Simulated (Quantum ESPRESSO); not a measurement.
## ZnS: pressure against volume, fitted and tested on a withheld row

The database entry behind the starting cell differs from later determinations by our own check (about 0.1 % short), so it need not match the best structure at ambient conditions.

System: ZnS, 1 Zn and 1 S in the cell, space group F-43m. From the study “ZnS (F-43m): from Born charge to LO-TO splitting”.

Method: DFT LDA, scalar-relativistic, plane waves, PseudoDojo norm-conserving pseudopotentials (Quantum ESPRESSO 7.5). Settings shared by all rows: cutoff 92 Ry, 12×12×12 k-mesh, fixed occupations, SCF threshold 1.00e-12 Ry.

Each row is one run; the cell is scaled evenly and the fractional positions agree within 0.0002.

Computed values, one withheld (times on 4 MPI ranks of Arm Neoverse V1, shared host):

```
volume (Å³/atom)  pressure (GPa)  time
          17.468            6.05  22 s
          18.026               ?  24 s
          18.583            0.00  22 s
          19.141           -2.36  23 s
          19.698           -4.36  25 s
```

Choose a law, fit it, and give the withheld pressure (volume = 18.026 Å³/atom).

**Law.** The bulk modulus is B = −dP/d ln V, and it changes with volume, so the pressure is fitted as a parabola in u = ln(V/18.583). In symbols, P = c0 + c1 u + c2 u², with pressure in GPa.

**Fit.** Least squares on 4 rows gives c0 = 0.006804, c1 = -85.9218 and c2 = 189.512.

```csv
volume (Å³/atom),u,computed,fit,computed − fit
17.468,-0.061877,6.05,6.049,0.001
18.583,0,0.00,0.007,-0.007
19.141,0.029585,-2.36,-2.369,0.009
19.698,0.05827,-4.36,-4.356,-0.004
```

At V = 18.583, where u = 0, the slope gives B = −dP/d ln V = 85.9 GPa. The fit crosses zero pressure at u = 7.9e-5, V = 18.58 Å³/atom.

**Prediction.** At volume = 18.026 Å³/atom, u = -0.030432, so the law predicts 2.797 GPa. The computed value is 2.77 GPa, 0.027 below the prediction (1.0 % of it). The row lies between fitted rows, so this is an interpolation.

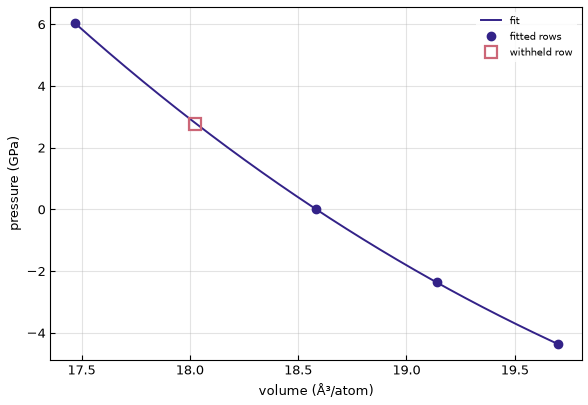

The rows, the fitted law and the withheld row.

[Host names and launcher messages were left out of these logs when they were recorded.]

[Logs are printed without paths, hosts, clocks, repeated set-up lines and the standing remarks that a program may print on its own settings, such as how far it seeks lower states.]

[Hosts, paths, dates, database ids (printed as entryN), source tags and the programs' standing remarks are cut or masked in the printed files.]
